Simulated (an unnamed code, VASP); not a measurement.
**Mo in two plane-wave programs**

Wanted: the spread between two codes on one cell, functional and k mesh. The cell comes out of the VASP series on this material, whose earlier steps may have relaxed, scaled or displaced it; both programs get it as it stands.

Method: plane waves, with VASP 6.6.1 beside it; band structure at PBE, in the unnamed code.

## (1) The starting structure

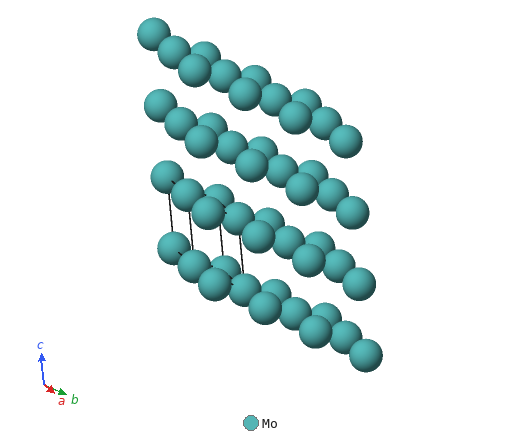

The cell as given, slightly off an axis (molybdenum teal). 2×3×3 cells are drawn. Some periodic images of atoms are drawn too.

## (2) the unnamed code: band structure, PBE

The unnamed code runs on its default PAW (the set named soft_2) files.

The same path points are solved in both programs, so levels can be compared one by one.

File input.yaml:

```yaml
crystal:
  lattice:
    - [-1.55149, 1.598652, 1.625771]
    - [1.543896, -1.560981, 1.580505]
    - [1.54191, 1.551401, -1.5881]
  atoms:
    - { symbol: Mo, position: [0.0, 0.0, 0.0] }
hamiltonian:
  xc: pbe
  pseudopotentials: { kind: paw }
kpoints:
  mp_grid: { grid: [17, 17, 17] }
  band_path:
    path:
      - [0.5, 0.0, -0.5]
      - [0.4, 0.0, -0.4]
      - [0.26667, 0.0, -0.26667]
      - [0.13333, 0.0, -0.13333]
      - [0.0, 0.0, 0.0]
      - [-0.1, 0.0, 0.0]
      - [-0.2, 0.0, 0.0]
      - [-0.33333, 0.0, 0.0]
      - [-0.46667, 0.0, 0.0]
      - [0.0, 0.0, -0.43333]
      - [0.0, 0.0, -0.3]
      - [0.0, 0.0, -0.16667]
      - [0.0, 0.0, -0.06667]
      - [0.0, 0.03333, 0.0]
      - [0.0, 0.16667, 0.0]
      - [0.0, 0.3, 0.0]
      - [0.0, 0.43333, 0.0]
      - [0.46667, 0.46667, -0.46667]
      - [0.36667, 0.36667, -0.36667]
      - [0.23333, 0.23333, -0.23333]
      - [0.1, 0.1, -0.1]
      - [0.0, 0.0, 0.0]
      - [-0.13333, 0.13333, 0.0]
      - [-0.26667, 0.26667, 0.0]
      - [-0.36667, 0.36667, 0.0]
      - [-0.5, 0.5, 0.0]
      - [0.0, 0.4, -0.4]
      - [0.0, 0.26667, -0.26667]
      - [0.0, 0.13333, -0.13333]
      - [0.0, 0.0, 0.0]
    npoints: 1
scf:
  occupations: { method: fermi_dirac, width: 0.05 }
  n_extra_bands: 6
output:
  forces: true
  stress: true
  eigenvalues: true
```

Run with:

```
dft run input.yaml --threads 2 --pin off --max-ram 4608MiB --backend cpu --events-out ev --progress --plain --runs-dir out
```

Numbers of over 12 decimals in the logs are rounded to 6 here.

What it wrote:

```text
scf.n_extra_bands = 6 over 7 filled bands (N_el = 14.0): the run solves 13 bands
Engine: dft, aarch64-unknown-linux-gnu
Pseudopotentials: kind: paw
Pseudopotential: Mo, paw, valence charge 14, recommended cutoff 420 eV (normal), Mo.paw
Functional definition: PBE
  parameter kappa = 0.804
  parameter beta = 0.066725
  exchange = pbe_x(kappa = kappa, mu = beta*pi^2/3)
  correlation = pbe_c(beta = beta)
Crystal: 1 atoms, lattice volume = 15.581 Å³
Basis set: ecut = 420 eV, 321 PW (Γ), exchange–correlation on 40×40×40 points (8 copies of the dense FFT grid, shifted against one another)
Bands: 13, of which v1, the nominal top of the filled ones, is band 7 counted from 1 (6 counted from 0)
Symmetry: 2 space group operations
Space group: P-1 (ITA 2), of the structure as read, at distance tolerance 2.5e-5 Å
k-points: 2457 of 4913
Non-local potential: Mo, projectors of the file, l = 0: 3, l = 1: 2, l = 2: 2, l = 3: 1
PAW form: soft (Blöchl's): semilocal exchange-correlation on the pseudo side does not see the compensation charge
PAW one-centre angular grid: Mo, 590 points (default); XC on 64 Gauss nodes
Initial density: superposition of atomic densities (neutral atoms: chi_scale 0, normalization atom), corrected by the library's trained network
Initial wavefunctions: pseudopotential atomic-orbital guess
Functional: x = pbe(κ = 0.804, μ = 0.219515), c = pbe(β = 0.066725)
SCF iter   1: F=—  HF=-4956.008746 eV  |F-HF|=—  |Δ(HF+E_count)|=         —  Δρ=3.35e-3  dr2=8.59e-4  ethr=1.77e-3  ⟨swp⟩=5.2  Hψ=182322  notcnv=0
preconditioner: auto → none  [metal: Δε(μ)=0.006 eV  Ē_g=11.801 eV  σ=0.050 eV  W_gap=0.03  n_scr=0 (ndim 8)  ℏωp=23.0 eV  f_vac=0.000  D(μ)=0.53/eV (n_scr^D=0)]
SCF iter   2: F=—  HF=-4956.008591 eV  |F-HF|=—  |Δ(HF+E_count)|=   1.56e-4  Δρ=1.63e-3  dr2=1.56e-4  ethr=6.14e-6  ⟨swp⟩=2.0  Hψ=58070  notcnv=0  defer=329
SCF iter   3: F=—  HF=-4956.008597 eV  |F-HF|=—  |Δ(HF+E_count)|=   6.11e-6  Δρ=2.57e-4  dr2=6.46e-6  ethr=1.12e-6  ⟨swp⟩=1.0  Hψ=30013  notcnv=0  defer=329
SCF iter   4: F=—  HF=-4956.008596 eV  |F-HF|=—  |Δ(HF+E_count)|=   7.21e-7  Δρ=5.03e-5  dr2=1.45e-7  ethr=4.61e-8  ⟨swp⟩=2.7  Hψ=45554  notcnv=0  defer=329
iter 5 did not close the SCF: its close was put off for the readings that it lacked (scf_convergence_deferred on its scf_iter line)
SCF iter   5: F=-4956.008596 eV  HF=-4956.008596 eV  |F-HF|=1.53e-9  |Δ(HF+E_count)|=   1.24e-8  Δρ=9.82e-6  dr2=6.14e-9  ethr=1.04e-9  ⟨swp⟩=1.9  Hψ=38423  notcnv=0  defer=329
SCF iter   6: F=-4956.008596 eV  HF=-4956.008596 eV  |F-HF|=9.09e-13  |Δ(HF+E_count)|=   3.04e-9  Δρ=1.54e-6  dr2=1.04e-10  ethr=4.38e-11  ⟨swp⟩=4.4  Hψ=119164  notcnv=0
SCF 1 converged in 6 iterations: F = -4956.008596 eV  dr2 = 1.04e-10
  greatest PAW one-centre occupation: 0.998 electrons in one spin orbital (limit 2), on the Mo atom at site 0 (counted from 0), in its partial waves of l = 0
NSCF: frozen V_eff on 30 k-points
SCF converged after 6 iterations
Free energy (F): -4956.008596 eV
Harris-Foulkes:  -4956.008596 eV  (|F-HF|=9.09e-13)
Internal energy: -4956.004019 eV  (E = F + TS)
E sigma→0 (E₀):  -4956.006308 eV
Entropy (-TS):   -0.004577 eV (-4.577 meV/atom)
Fermi energy:    21.219547 eV
--- Per-component energies (eV) ---
  E_band       = -53.823852
  E_kinetic    = 441.221367
  E_local      = -781.692553  (includes V_loc(G=0)·N_el)
  E_nonlocal   = 142.619544
  E_hartree    = 258.613262
  E_xc         = -183.693125
  E_vxc        = -229.285726  (∫ρ·V_xc dr)
  E_paw        = -3201.237532  (= ΣΔE_a)
  E_vpaw       = -143.913194  (= ΣTr[D̂ρ^β])
  E_aug_tail   = 0.000043  (compensation charges beyond the density's cutoff)
  E_ewald      = -1631.835026
  E_smearing   = -0.004577  (= −TS)
  E_closure    = 0.000000  (closes the sum)
  Σ components = -4956.008596   (vs F -4956.008596, Δ=0.00e0)
--- Forces (eV/Å), atoms counted from 1 ---
  atom   1  Mo     0.00000000     0.00000000     0.00000000
  max |Σ_I F_I| component: 0.00e0 eV/Å
--- Stress (GPa, compression-positive) ---
       10.293849       0.604730       0.461226
        0.604730       3.342393      -2.700645
        0.461226      -2.700645      -2.024506
  P = ⅓ Tr σ = 3.8706 GPa (38.706 kbar)
--- Band table (eV; the first three rows and the last of 2457) ---
  k-point 0: bands = [... 3 lower, -13.3222, 13.9483, 19.5688, 19.7236, 20.1574, 22.6065, 23.0867, 35.4606, ... 2 higher]
  k-point 1: bands = [... 3 lower, -13.3356, 14.1063, 19.5723, 19.7754, 20.1361, 22.6042, 22.9613, 35.7220, ... 2 higher]
  k-point 2: bands = [... 3 lower, -13.3491, 14.5543, 19.3639, 19.9223, 20.2909, 22.5480, 22.7668, 36.3190, ... 2 higher]
  k-point 2456: bands = [... 3 lower, -13.3741, 16.3064, 18.0184, 20.9660, 22.7506, 23.4889, 25.9612, 33.0668, ... 2 higher]
```

It took 27 s on 2 threads of Arm Neoverse N1, shared host; peak memory 0.72 GiB; 53 s of CPU time.

Reading the cycles: dr2 is the Hartree energy of the density residual (eV), the measure of convergence; HF is the Harris–Foulkes estimate of the energy, which meets the free energy F at convergence.

## (3) VASP: band structure, PBE

The same cell, functional, mesh and smearing now go to VASP, with its own data sets and cutoff.

Lines of VASP's logs that name or quote its potential files are left out.

File INCAR:

```
SYSTEM = Mo
PREC = Accurate
ENCUT = 400
EDIFF = 1E-06
NELM = 100
ISMEAR = -1
SIGMA = 0.05
LREAL = .FALSE.
ALGO = Normal
GGA = PE
NBANDS = 18
LASPH = .TRUE.
LORBIT = 11
LWAVE = .FALSE.
LCHARG = .FALSE.
KPAR = 2
```

File POSCAR:

```
Mo
1.0
   -1.5514900000      1.5986520000      1.6257710000
    1.5438960000     -1.5609810000      1.5805050000
    1.5419100000      1.5514010000     -1.5881000000
Mo
1
Direct
    0.0000000000      0.0000000000      0.0000000000
```

File KPOINTS:

```
Automatic mesh
0
Gamma
17 17 17
0 0 0
```

File KPOINTS_OPT:

```
Line mode
16
Line-mode
Reciprocal
  0.50000000   0.00000000  -0.50000000 X
  0.00000000   0.00000000   0.00000000 GAMMA

  0.00000000   0.00000000   0.00000000 GAMMA
 -0.50000000   0.00000000   0.00000000 Y

  0.00000000   0.00000000  -0.50000000 L
  0.00000000   0.00000000   0.00000000 GAMMA

  0.00000000   0.00000000   0.00000000 GAMMA
  0.00000000   0.50000000   0.00000000 Z

  0.50000000   0.50000000  -0.50000000 N
  0.00000000   0.00000000   0.00000000 GAMMA

  0.00000000   0.00000000   0.00000000 GAMMA
 -0.50000000   0.50000000   0.00000000 M

  0.00000000   0.50000000  -0.50000000 R
  0.00000000   0.00000000   0.00000000 GAMMA
```

The projector-augmented-wave data sets are Mo_sv (PBE family, release 64).

Run with:

```
mpirun -np 2 vasp_std
```

What it wrote:

```text
[banner, memory and clock lines left out]
running    2 mpi-ranks, on    1 nodes
 distrk:  each k-point on    1 cores,    2 groups
 distr:  one band on    1 cores,    1 groups

 POSCAR found type information on POSCAR Mo
 POSCAR found :  1 types and       1 ions
 LDA part: xc-table for (Slater+PW92), standard interpolation
 POSCAR, INCAR and KPOINTS ok, starting setup
 FFT: planning ... GRIDC
 FFT: planning ... GRID_SOFT
 FFT: planning ... GRID
 WAVECAR not read
 entering main loop
       N       E                     dE             d eps       ncg     rms          rms(c)
DAV:   1     0.844171836380E+02    0.84417E+02   -0.63240E+03 91172   0.660E+02
DAV:   2    -0.103811284722E+02   -0.94798E+02   -0.90756E+02100504   0.226E+02
DAV:   3    -0.115714749932E+02   -0.11903E+01   -0.11858E+01101878   0.252E+01
DAV:   4    -0.115738692383E+02   -0.23942E-02   -0.23941E-02 99660   0.130E+00
DAV:   5    -0.115738783648E+02   -0.91264E-05   -0.91247E-05 98608   0.729E-02    0.148E+01
DAV:   6    -0.110045622150E+02    0.56932E+00   -0.41022E-01 91968   0.742E+00    0.412E+00
DAV:   7    -0.109233970552E+02    0.81165E-01   -0.81321E-02 95864   0.327E+00    0.945E-01
DAV:   8    -0.109194504609E+02    0.39466E-02   -0.40006E-03 94948   0.579E-01    0.178E-01
DAV:   9    -0.109194983689E+02   -0.47908E-04   -0.80645E-05107432   0.838E-02    0.800E-02
DAV:  10    -0.109195058912E+02   -0.75223E-05   -0.12996E-05 96522   0.345E-02    0.363E-03
DAV:  11    -0.109195062760E+02   -0.38484E-06   -0.13269E-07 54732   0.327E-03
   1 F= -.10919506E+02 E0= -.10917212E+02  d E =-.458883E-02
 Start KPOINTS_OPT (optional k-point list driver)
k-point batch [1-112\112]
       N       E                     dE             ncg
DAV:   1     0.276723728923E+05   -0.41723E+05     4128
DAV:   2     0.168403124387E+05   -0.10832E+05     4562
DAV:   3     0.167028491369E+05   -0.13746E+03     4576
DAV:   4     0.167025467193E+05   -0.30242E+00     4466
DAV:   5     0.167025454135E+05   -0.13058E-02     4484
DAV:   6     0.167025454032E+05   -0.10312E-04     4478
DAV:   7     0.167025454030E+05   -0.18449E-06     3534
```

Hardware: 2 MPI ranks of Intel Xeon Platinum 8488C (Sapphire Rapids), shared host.

Parts of OUTCAR (step 3):

```text
ion  position               nearest neighbor table
   1  0.000  0.000  0.000-

  LATTYP: Found a triclinic cell.
 ALAT       =     2.7052305995
 B/A-ratio  =     1.6351401874
 C/A-ratio  =     0.9991880393
 COS(alpha) =     0.0047809432
 COS(beta)  =     0.3488845057
 COS(gamma) =     0.8055502654

 Subroutine GETGRP returns: Found  2 space group operations
 (whereof  2 operations were pure point group operations)

The static configuration has the point symmetry S_2 .

 Found   2457 irreducible k-points:

   k-points           NKPTS =   2457   k-points in BZ     NKDIM =   2457   number of bands    NBANDS=     18

   dimension x,y,z NGX =    18 NGY =   18 NGZ =   18
   dimension x,y,z NGXF=    36 NGYF=   36 NGZF=   36

   ENCUT  =  400.0 eV  29.40 Ry    5.42 a.u.   4.50  4.41  4.41*2*pi/ulx,y,z

   NELECT =      14.0000    total number of electrons

 k-points in reciprocal lattice and weights: Automatic mesh
   0.00000000  0.00000000  0.00000000       0.000
   0.05882353  0.00000000 -0.00000000       0.000
   0.11764706 -0.00000000  0.00000000       0.000
   0.17647059 -0.00000000 -0.00000000       0.000
   0.23529412 -0.00000000  0.00000000       0.000
   0.29411765  0.00000000  0.00000000       0.000
   0.35294118 -0.00000000  0.00000000       0.000
   0.41176471 -0.00000000  0.00000000       0.000
   0.47058824 -0.00000000  0.00000000       0.000
[...]
-0.11764706 -0.05882353  0.47058824       0.000
  -0.05882353 -0.05882353  0.47058824       0.000

 average (electrostatic) potential at core
       1 -69.1313

 E-fermi :  12.6819

 k-point     1 :       0.0000    0.0000    0.0000
  band No.  band energies     occupation
    ...
      4     -21.8640      2.00000
      5       5.4013      2.00000
      6      11.0301      2.00000
      7      11.1859      2.00000
      8      11.6198      2.00000
      9      14.0716      0.00000
     10      14.5515      0.00000
     11      27.0516      0.00000
     12      27.5516      0.00000
     13      27.9019      0.00000
    ...

 k-point     2 :       0.0588    0.0000   -0.0000
  band No.  band energies     occupation
    ...
      4     -21.8638      2.00000
      5       5.5488      2.00000
      6      11.0121      2.00000
      7      11.1193      2.00000
      8      11.7447      2.00000
      9      13.9774      0.00000
     10      14.5444      0.00000
     11      27.3156      0.00000
     12      27.6747      0.00000
     13      28.1405      0.00000
    ...

 k-point     3 :       0.1176   -0.0000    0.0000
  band No.  band energies     occupation
    ...
      4     -21.8640      2.00000
      5       5.9670      2.00000
      6      10.9155      2.00000
      7      10.9490      2.00000
      8      12.1323      1.99997
      9      13.7741      0.00000
     10      14.5388      0.00000
     11      27.7778      0.00000
     12      28.1294      0.00000
     13      28.8418      0.00000
    ...

  Total        0.9600332      0.2850296     -0.2369171      0.0588734     -0.2626479      0.0451686
  in kB       98.7204226     29.3096555    -24.3622416      6.0539696    -27.0081448      4.6446959
  external PRESSURE =      34.5559455 kB  Pullay stress =       0.0000000 kB

  energy-cutoff  :      400.00
  volume of cell :       15.58
      direct lattice vectors                 reciprocal lattice vectors
    -1.551490000  1.598652000  1.625771000     0.001732702  0.313774459  0.308205831
     1.543896000 -1.560981000  1.580505000     0.324825514 -0.002751546  0.312689980
     1.541910000  1.551401000 -1.588100000     0.325045857  0.318479053 -0.002971992

 POSITION                                       TOTAL-FORCE (eV/Angst)
 -----------------------------------------------------------------------------------
      0.00000      0.00000      0.00000         0.000000      0.000000     -0.000000
 -----------------------------------------------------------------------------------
    total drift:                                0.000000      0.000000      0.000000

  FREE ENERGIE OF THE ION-ELECTRON SYSTEM (eV)
  ---------------------------------------------------
  free  energy   TOTEN  =       -10.9195062760 eV

  energy  without entropy=      -10.9149174502  energy(sigma->0) =      -10.91721186

 total charge
# of ion       s       p       d       tot
------------------------------------------
    1        2.384   6.209   3.916  12.509

[... 3 further parts left out ...]
```

The run ends at a pressure of 3.46 GPa.

## (4) Comparison

Known differences besides the PAW data sets themselves: the cutoff is 420 eV in the unnamed code and 400 eV in VASP. Total energies have different zeros and are not compared.

Compared:

| quantity | unnamed code | VASP | difference |
| --- | --- | --- | --- |
| pressure (GPa) | 3.87 | 3.46 | +0.41 |

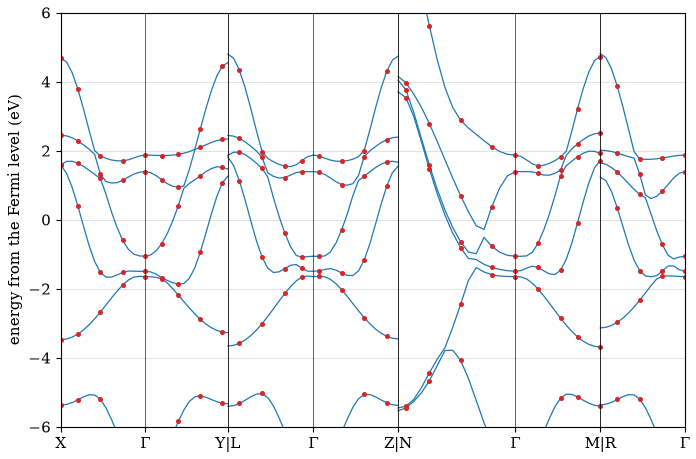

Bands from VASP (lines) and levels from the unnamed code (dots). Dots without a line are higher empty bands that the VASP plot leaves out.

Levels from 3 eV below to 2 eV above the Fermi level differ by 2 meV r.m.s. and 7 meV at most; each VASP level is matched to the nearest of the unnamed code, which flatters the figure a little.

## (5) What came out

```yaml
r_m_s_difference_of_levels_near_the_fermi_level_band_structure_pbe: 2.2 meV
```

In words: The r.m.s. difference of levels near the Fermi level is 2.2 meV (band structure, PBE), within the 80 meV picked in this series as the mark of a large difference. How closely two codes agree says nothing of how well the functional describes the real material.

[Lines on the potential files, build, host, timing and source positions are cut from VASP's logs without a mark.]

[Logs are printed without paths, hosts, clocks, repeated set-up lines and the standing remarks that a program may print on its own settings, such as how far it seeks lower states.]

[Hosts, paths, dates, database ids (printed as entryN), source tags and the programs' standing remarks are cut or masked in the printed files.]
